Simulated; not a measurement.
# Bi2Se3: what the fields show

Input file:

```
crystal:
  lattice:
    - [2.09568326, 1.2099433, 9.97622907]
    - [-2.09568326, 1.2099433, 9.97622907]
    - [0.0, -2.41988659, 9.97622907]
  atoms:
    - { symbol: Bi, position: [0.398435, 0.398435, 0.398435] }
    - { symbol: Bi, position: [0.601565, 0.601565, 0.601565] }
    - { symbol: Se, position: [1.0, 0.0, 0.0] }
    - { symbol: Se, position: [0.215715, 0.215715, 0.215715] }
    - { symbol: Se, position: [0.784285, 0.784285, 0.784285] }
basis:
  ecutwfc: 420
kpoints:
  mp_grid: { grid: [12, 12, 12] }
hamiltonian:
  xc: pbesol
scf:
  occupations: { method: gaussian, width: 0.02 }
output:
  forces: true
  stress: true
  eigenvalues: true
  write_density: true
  write_potential: true
  elf: true
  volumetric_format: npy
relax:
  adjacent_minimum: "off"
  f_tol: 0.005
  max_steps: 80
  cell: { stress_tol: 0.05 }
```

Run with:

```sh
dft run input.yaml --threads 8 --pin off --max-ram 28672MiB --backend cpu --events-out ev --progress --plain --runs-dir out
```

Below, planes, directions and counts refer to the conventional cell (a = 4.13 Å, b = 4.13 Å, c = 28.61 Å, α = 90.00°, β = 90.00°, γ = 120.00°).

The fields are those of the run's last geometry, not of the input's.

Space group R-3m; a structure from a database of computed crystals, not necessarily the ambient phase.

All numbers below come from an electronic-structure code, DFT PBEsol, scalar-relativistic, plane waves, PAW.

Core electrons are frozen (PAW), and the valence fields are smoothed inside the atomic spheres.

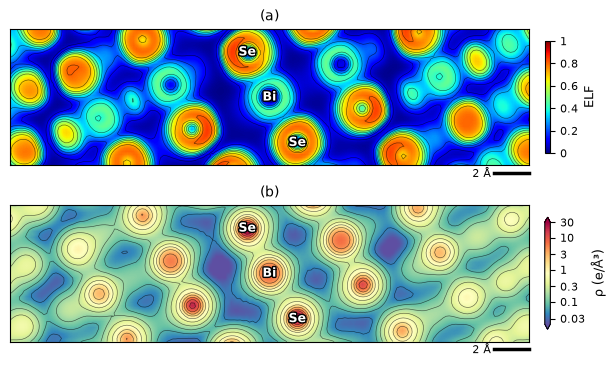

Figure 1. (a) electron localisation function; (b) valence charge density (pseudo) on the (111) plane of the conventional cell.

Q: What do the fields say about this system?

A:
- The section cuts through Bi and Se sites.
- Atoms just off the plane (Bi, 0.3 Å away and Se, 0.3 Å away) can leave unmarked features too.
- Bi–Se (2.85 Å): the density is about 0.34 e/Å³ at the midpoint; the ELF is about 0.45 at the midpoint and 0.35 at its lowest between the atoms.
- Bi–Se (3.06 Å): ρ is about 0.22 e/Å³ halfway; the ELF is about 0.30 at the midpoint.
- Between the atoms the lowest density in this plane is 0.01 e/Å³.
- The ELF also peaks beside Se, away from the bonds: lone-pair regions.
- The features right at Bi lie inside the PAW spheres, where the map follows smoothed inner orbitals and isn't to be read closely.

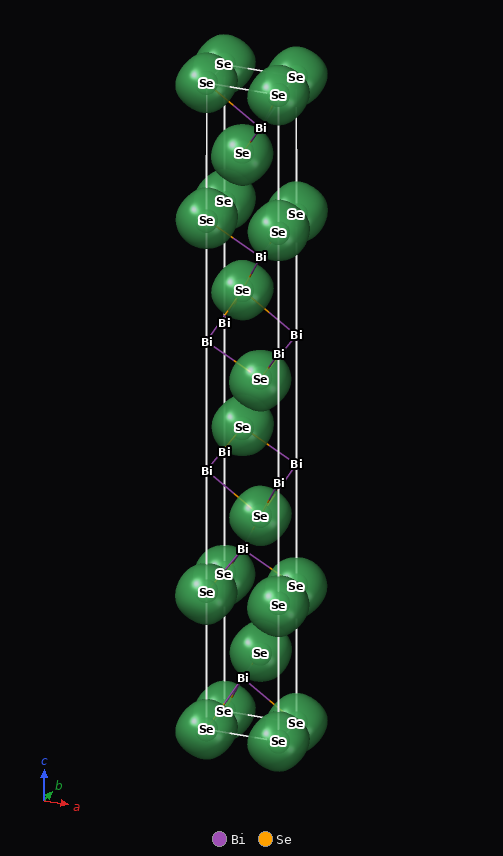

Figure 2. Isosurface of the electron localisation function at 0.6 (green), seen slightly off an axis. Core shells and regions of very low density are left out. Sticks mark near contacts.

Q: What do the ELF domains correspond to?

A: At this value the surface marks out nine regions wrapped around Se (the valence shell of each), counted in one cell of 15 atoms. Any copies at cell faces, edges or corners count once.

Time and hardware: the PBEsol cell relaxation behind this (5 atoms in its input) took 33 s of wall time on 8 threads of AMD EPYC 9R45 (Zen 5), with a peak memory of 1.4 GiB. The host was shared, and the program was a development build.
